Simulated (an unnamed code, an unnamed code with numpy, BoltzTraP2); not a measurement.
# RaF2: Seebeck coefficient, 300 K against p-type doping, fitted and tested on a withheld row

The database entry behind the starting cell is an old determination (1936), so it need not match the best structure at ambient conditions.

System: RaF2, 1 Ra and 2 F in the cell, space group Fm-3m. Cell as run: a = 4.503, b = 4.503, c = 4.503 Å, angles 60.0, 60.0, 60.0°, 3 atoms. From the study “Carriers in RaF2”.

Method: DFT PBEsol, scalar-relativistic, plane waves, PAW (unnamed code). Settings shared by all rows: cutoff 540 eV, Gaussian occupations. Semilocal functionals usually give gaps that are too small, and light masses that are too light along with them. Spin–orbit coupling is left out, which can shift and split bands of the heavier elements.

Boltzmann transport in rigid bands with a constant relaxation time, without phonon drag. Mean of the diagonal.

Results; the value marked ? is withheld:

```
p-type doping (cm⁻³)  Seebeck coefficient, 300 K (μV/K)
            1.000e17                             1082.1
            1.000e18                              883.6
            3.000e18                              789.0
            1.000e19                              685.2
            3.000e19                              590.6
            1.000e20                                  ?
            3.000e20                              392.5
            1.000e21                              289.5
```

Choose a law, fit it, and give the withheld Seebeck coefficient, 300 K (p-type doping = 1.000e20 cm⁻³).

**Law.** For a non-degenerate semiconductor the Seebeck coefficient moves by (k/e) ln 10 = 198 μV/K for each decade of carriers, a straight line in log10 n. Only rows with |S| over 200 μV/K (a picked bound, near the onset of degeneracy) and past any maximum of |S| are used. In symbols, S = c0 + c1 log10 n, with Seebeck coefficient, 300 K in μV/K.

**Fit.** Least squares on 7 rows: the means are 19.0616 for log10 n and 673.214 for the value; the sums about the means are Sxx = 11.656 and Sxy = -2310.16. So c1 = Sxy/Sxx = -198.194 and c0 = 673.214 − c1 × 19.0616 = 4451.11.

```
p-type doping (cm⁻³)  log10 n  computed      fit  computed − fit
            1.000e17       17    1082.1  1081.81            0.29
            1.000e18       18     883.6   883.62           -0.02
            3.000e18   18.477     789.0   789.08           -0.08
            1.000e19       19     685.2   685.42           -0.22
            3.000e19   19.477     590.6   590.89           -0.29
            3.000e20   20.477     392.5   392.69           -0.19
            1.000e21       21     289.5   289.04            0.46
```

The slope is -198 μV/K a decade, 100 % of the non-degenerate 198.

**Prediction.** At p-type doping = 1.000e20 cm⁻³, log10 n = 20, so the law predicts 487.23 μV/K. The computed value is 486.9 μV/K, 0.33 below the prediction (0.1 % of it). The row lies between fitted rows, so this is an interpolation. The miss is 1.3 times the rms residual of the fit, 0.26.

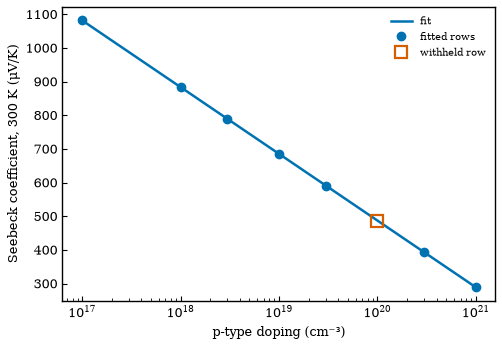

The rows, the fitted law and the withheld row.

Measured cost of this study's runs, whether or not they are used above (unnamed code, PBEsol, RaF2, 3 atoms, k-mesh 6×6×6, cutoff 540 eV), all on 4 threads of Arm Neoverse V2, shared host:

| run | dense mesh | runs | wall time |
| --- | --- | --- | --- |
| SCF | – | 2 | 1.2 to 1.4 s each |
| SCF, dense-mesh levels and bands, from a saved state | 12×12×12 | 1 | 2.8 s |
| SCF and states at listed k-points, from a saved state | – | 3 | 0.94 to 2.7 s each |

Each time is that of one step. Some steps read the files of earlier runs, which need not all be listed here.

[Launcher and loader lines and one remark on files are left out of these logs.]

[Logs are printed without paths, hosts, clocks, repeated set-up lines and the standing remarks that a program may print on its own settings, such as how far it seeks lower states.]

[Hosts, paths, dates, database ids (printed as entryN), source tags and the programs' standing remarks are cut or masked in the printed files.]
